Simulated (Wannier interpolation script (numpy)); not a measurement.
# Spin Hall conductivity of HfBe₂ by two programs

HfBe₂, hexagonal, space group P6/mmm (No. 191), with a = 3.780 Å and c = 3.170 Å. The same cell went through two programs with PBE and spin–orbit coupling: the unnamed code with PAW potentials and a cutoff of 420 eV, Quantum ESPRESSO with norm-conserving potentials and 1020 eV. Both sets of Wannier functions (4 × 4 × 4 k-points) were summed by one script, so the plot compares the states and their Wannier functions, not the sum. The component σ^z_xy gives the flow along x of spin along z when the field points along y; the unit is (ħ/e) S/cm, and numbers given in ħ/2e are twice as large. Here x lies along a and z along c.

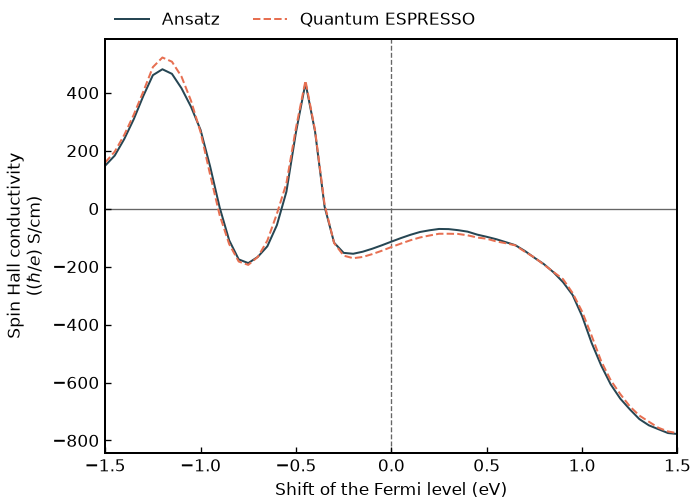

At the Fermi level the spin Hall conductivity σ^z_xy is −114 with the unnamed code and −133 (ħ/e) S/cm with Quantum ESPRESSO. Over the range shown the curves lie at most 42 (ħ/e) S/cm apart, at −1.15 eV, or 5 % of the largest value. Impurity scattering (skew scattering, side jump) isn't included. The structure is taken as given: this run doesn't tell whether it is the form that the compound takes at room conditions.

Unless a measurement is named, the values are calculated.

Wall times in the study that this comes from, which may hold more runs than are used here (PBE, spin-orbit, HfBe2, 3 atoms), on shared hosts:

| program | run | k-mesh | cutoff | hardware | wall time |
| --- | --- | --- | --- | --- | --- |
| Wannier interpolation script | sums over meshes up to 76×76×76 | 4×4×4 | 420 eV | 4 threads of Arm Neoverse V1 | 56 s |
| Quantum ESPRESSO's pw.x | SCF | 6×6×7 | 1020.4 eV | 4 MPI ranks of Arm Neoverse V1 | 32 s |
| Quantum ESPRESSO's pw.x | states at fixed density | 4×4×4 | 1020.4 eV | 4 MPI ranks of Arm Neoverse V1 | 1.9 min |
| Wannier interpolation script | sums over meshes up to 76×76×76 | 4×4×4 | 1020.4 eV | 4 threads of Arm Neoverse V1 | 39 s |

Each time is that of one step. Some steps read the files of earlier runs, which need not all be listed here.
